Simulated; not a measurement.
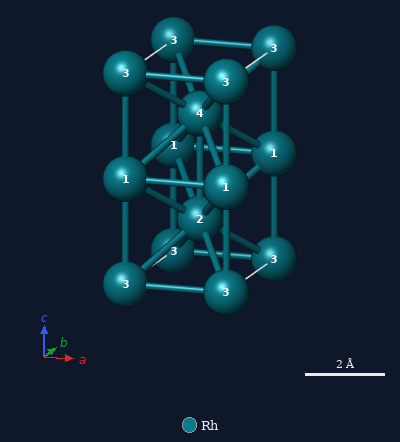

Fig. 1: The structure (ball-and-stick view of the reduced cell, seen slightly off an axis; atoms are numbered from 1 in the order of the input). An atom can appear more than once, as a periodic image. Near neighbours in the periodic cell (some may lie outside the picture): Rh has 12 Rh at 2.70 to 2.75 Å.

# Single-point calculation, with input and output: Rh

- system: Rh (C2/m, 4 atoms in the cell)
- method: DFT PBE, scalar-relativistic, plane waves, PAW, no spin polarisation

The structure derives from a Materials Project entry. It belongs to a series of runs on one base structure; here: band edges of the strained film's bulk. Figures and captions count atoms from 1; the log counts them from 0 in places.

What the program printed
```
Engine: dft, aarch64-unknown-linux-gnu
Pseudopotentials: kind: paw
Pseudopotential: Rh, paw, valence charge 17, recommended cutoff 420 eV (normal), Rh.paw
Functional definition: PBE
  parameter kappa = 0.804
  parameter beta = 0.06672455060314922
  exchange = pbe_x(kappa = kappa, mu = beta*pi^2/3)
  correlation = pbe_c(beta = beta)
Crystal: 4 atoms, lattice volume = 56.461 Å³
Basis set: ecut = 420 eV, 1107 PW (Γ), exchange–correlation on 64×80×40 points (8 copies of the dense FFT grid, shifted against one another)
Bands: 41, of which v1, the nominal top of the filled ones, is band 34 counted from 1 (33 counted from 0)
Symmetry: 16 space group operations
Space group: C2/m (ITA 12), of the structure as read, at distance tolerance 3.8e-5 Å
k-points: 264 of 896
Non-local potential: Rh, projectors of the file, l = 0: 3, l = 1: 2, l = 2: 2, l = 3: 1
PAW form: soft (Blöchl's): semilocal exchange-correlation on the pseudo side does not see the compensation charge
PAW one-centre angular grid: Rh, 590 points (default); XC on 64 Gauss nodes
Initial density: superposition of atomic densities (neutral atoms: chi_scale 0, normalization atom), corrected by the library's trained network
Initial wavefunctions: pseudopotential atomic-orbital guess
Functional: x = pbe(κ = 0.804, μ = 0.2195149727645171), c = pbe(β = 0.06672455060314922)
SCF iter   1: F=—  HF=-25611.548768 eV  |F-HF|=—  |Δ(HF+E_count)|=         —  Δρ=3.11e-3  dr2=1.49e-3  ethr=1.77e-3  ⟨swp⟩=5.4  Hψ=34902  notcnv=0  defer=7
preconditioner: auto → Kerker (q_TF=auto, 2.814 Å⁻¹)  [metal: Δε(μ)=0.001 eV  Ē_g=6.345 eV  σ=0.100 eV  W_gap=0.00  n_scr=16 (ndim 8)  ℏωp=29.7 eV  f_vac=0.000  D(μ)=5.55/eV (n_scr^D=72)]
SCF iter   2: F=—  HF=-25611.552123 eV  |F-HF|=—  |Δ(HF+E_count)|=   3.35e-3  Δρ=1.64e-3  dr2=3.30e-4  ethr=2.20e-6  ⟨swp⟩=2.7  Hψ=23113  notcnv=0  defer=7
SCF iter   3: F=—  HF=-25611.552406 eV  |F-HF|=—  |Δ(HF+E_count)|=   2.84e-4  Δρ=3.51e-4  dr2=3.10e-5  ethr=4.85e-7  ⟨swp⟩=2.0  Hψ=14848  notcnv=0  defer=7
SCF iter   4: F=—  HF=-25611.552432 eV  |F-HF|=—  |Δ(HF+E_count)|=   2.54e-5  Δρ=6.84e-5  dr2=2.01e-6  ethr=4.56e-8  ⟨swp⟩=2.1  Hψ=14253  notcnv=0  defer=7
SCF iter   5: F=—  HF=-25611.552431 eV  |F-HF|=—  |Δ(HF+E_count)|=   5.91e-7  Δρ=1.80e-5  dr2=1.06e-7  ethr=2.95e-9  ⟨swp⟩=2.4  Hψ=14334  notcnv=0  defer=7
SCF iter   6: F=-25611.552431 eV  HF=-25611.552431 eV  |F-HF|=5.09e-10  |Δ(HF+E_count)|=   4.07e-8  Δρ=4.63e-6  dr2=4.44e-9  ethr=1.47e-10  ⟨swp⟩=6.1  Hψ=34535  notcnv=0
SCF 1 converged in 6 iterations: F = -25611.552431 eV  dr2 = 4.44e-9
  greatest PAW one-centre occupation: 1.000 electrons in one spin orbital (limit 2), on the Rh atom at site 3 (counted from 0), in its partial waves of l = 0
```

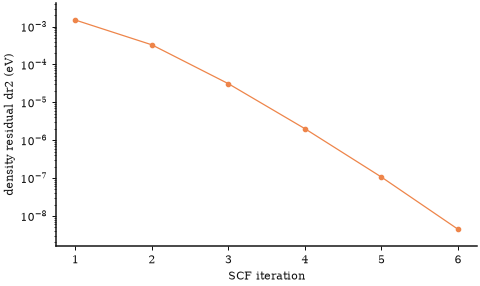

Fig. 2: Convergence of the self-consistent field: density residual dr2 against the SCF iteration. The residual falls at every step.

```
SCF converged after 6 iterations
Free energy (F): -25611.552431 eV
Harris-Foulkes:  -25611.552431 eV  (|F-HF|=5.09e-10)
Internal energy: -25611.524750 eV  (E = F + TS)
E sigma→0 (E₀):  -25611.538590 eV
Entropy (-TS):   -0.027682 eV (-6.920 meV/atom)
Fermi energy:    21.641109 eV
--- Per-component energies (eV) ---
  E_band       = -384.739042
  E_kinetic    = 2290.723277
  E_local      = -6383.032414  (includes V_loc(G=0)·N_el)
  E_nonlocal   = 1418.253608
  E_hartree    = 2243.312231
  E_xc         = -886.807759
  E_vxc        = -1113.201376  (∫ρ·V_xc dr)
  E_paw        = -14347.458780  (= ΣΔE_a)
  E_vpaw       = -1084.113733  (= ΣTr[D̂ρ^β])
  E_aug_tail   = 0.003432  (compensation charges beyond the density's cutoff)
  E_ewald      = -9946.518345
  E_smearing   = -0.027682  (= −TS)
  E_closure    = -0.000000  (closes the sum)
  Σ components = -25611.552431   (vs F -25611.552431, Δ=0.00e0)
--- Forces (eV/Å), atoms counted from 1 ---
  atom   1  Rh     0.00000000     0.00000000     0.00000000
  atom   2  Rh     0.00000000    -0.00000000     0.00000000
  atom   3  Rh     0.00000000     0.00000000     0.00000000
  atom   4  Rh     0.00000000    -0.00000000     0.00000000
  max |Σ_I F_I| component: 9.81e-27 eV/Å
--- Stress (GPa, compression-positive) ---
        2.272927      -0.000000       0.005796
       -0.000000      -5.592964      -0.000000
        0.005796      -0.000000      -0.019493
  P = ⅓ Tr σ = -1.1132 GPa (-11.132 kbar)
--- Band table (eV; the first three rows and the last of 264) ---
  k-point 0: bands = ["-57.1513", "-57.0541", "-57.0541", "-57.0123", "-25.2812", "-25.0982", "-25.0982", "-24.9377", "-24.9377", "-24.9244", "-24.9060", "-24.7549", "-24.7549", "-24.6564", "-24.6531", "-24.6459", "13.8756", "15.5680", "15.9190", "17.3074", "17.3074", "18.0012", "18.0012", "18.2475", "18.2475", "18.5246", "18.7225", "18.8227", "19.9107", "19.9107", "20.5807", "20.6029", "20.6029", "20.8091", "22.1542", "22.5929", "22.6123", "24.3606", "24.3606", "25.1373", "33.9104"]
  k-point 1: bands = ["-57.1474", "-57.0528", "-57.0528", "-57.0135", "-25.2695", "-25.1160", "-25.1160", "-24.9218", "-24.9218", "-24.9183", "-24.9146", "-24.7638", "-24.7638", "-24.6785", "-24.6602", "-24.6506", "14.0304", "15.6693", "16.0087", "17.1936", "17.1936", "18.0209", "18.0209", "18.1925", "18.1925", "18.5829", "18.6569", "18.8855", "19.9513", "19.9513", "20.5496", "20.7704", "20.8951", "20.8951", "22.0029", "22.0812", "22.5406", "24.3739", "24.3739", "25.4576", "34.0482"]
  k-point 2: bands = ["-57.1363", "-57.0490", "-57.0490", "-57.0171", "-25.2402", "-25.1493", "-25.1493", "-24.9346", "-24.9009", "-24.8973", "-24.8973", "-24.7855", "-24.7855", "-24.7537", "-24.6710", "-24.6610", "14.4693", "15.9382", "16.2910", "16.9166", "16.9166", "17.8789", "17.8789", "18.3836", "18.3836", "18.4962", "18.7258", "19.0522", "20.0058", "20.0058", "20.4951", "20.6888", "21.0542", "21.5061", "21.5456", "21.5456", "22.4524", "24.4728", "24.4728", "25.9350", "33.0717"]
  k-point 263: bands = ["-57.0362", "-57.0362", "-57.0301", "-57.0301", "-25.2169", "-25.2169", "-25.1858", "-25.1858", "-24.9183", "-24.9183", "-24.9113", "-24.9113", "-24.8500", "-24.8500", "-24.8237", "-24.8237", "16.2745", "16.2745", "16.5332", "16.5332", "16.7723", "16.7723", "16.9426", "16.9426", "18.9872", "18.9872", "19.9601", "19.9601", "21.1273", "21.1273", "21.5407", "21.5407", "21.5935", "21.5935", "21.9829", "21.9829", "24.9075", "24.9075", "25.0079", "25.0079", "34.9236"]
```

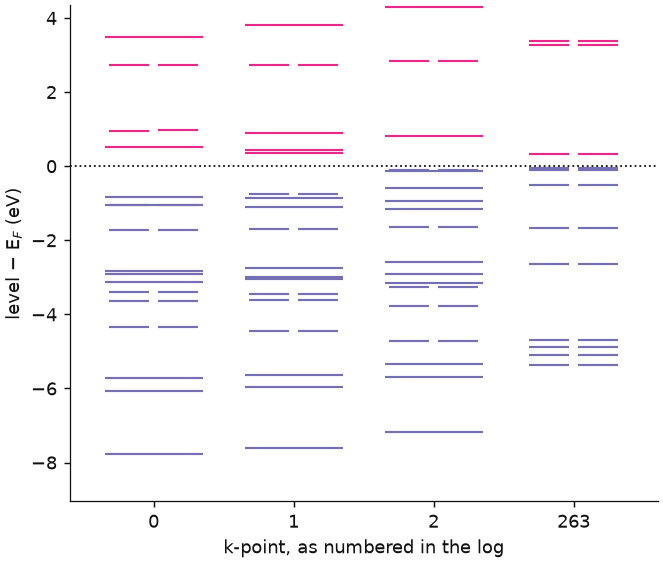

Fig. 3: Kohn–Sham levels near the Fermi level (dotted) at the few k-points that the log prints; levels within 0.02 eV of each other stand side by side. The system is metallic on the full mesh.

The run was set up as follows.

The input
```yaml
crystal:
  lattice:
    - [4.6432909669, 0.0, -0.0156807216]
    - [0.0, 5.5086216249, 0.0]
    - [-1.5552009066, 0.0, 2.212660579]
  atoms:
    - { symbol: Rh, position: [0.0, 0.5, 0.0] }
    - { symbol: Rh, position: [0.5, 0.75, 0.0] }
    - { symbol: Rh, position: [0.0, 0.0, 0.0] }
    - { symbol: Rh, position: [0.5, 0.25, 0.0] }
basis:
  ecutwfc: 420
kpoints:
  mp_grid: { grid: [8, 7, 16] }
hamiltonian:
  xc: pbe
scf:
  occupations: { method: gaussian, width: 0.1 }
output:
  forces: true
  stress: true
  eigenvalues: true
```

Launch command:
```bash
dft run input.yaml --threads 8 --pin off --max-ram 20480MiB --backend cpu --events-out ev --progress --plain --runs-dir out
```

Summary

| quantity | value |
| --- | --- |
| outcome | converged |
| space group (tolerance 0.01 Å) | C2/m (12) |
| electrons treated | 68 |
| free energy | −25611.5524 eV |
| Fermi energy | 21.641 eV |
| gap on the k-point mesh | none (metallic) |
| pressure | −1.11 GPa |
| largest force (length of the vector) | under 0.001 eV/Å |
| hardware | 8 threads of Arm Neoverse V1, 24 GiB of memory available, shared host |
| wall time | 3.7 s (CPU time 27 s) |
| peak memory | 0.71 GiB |
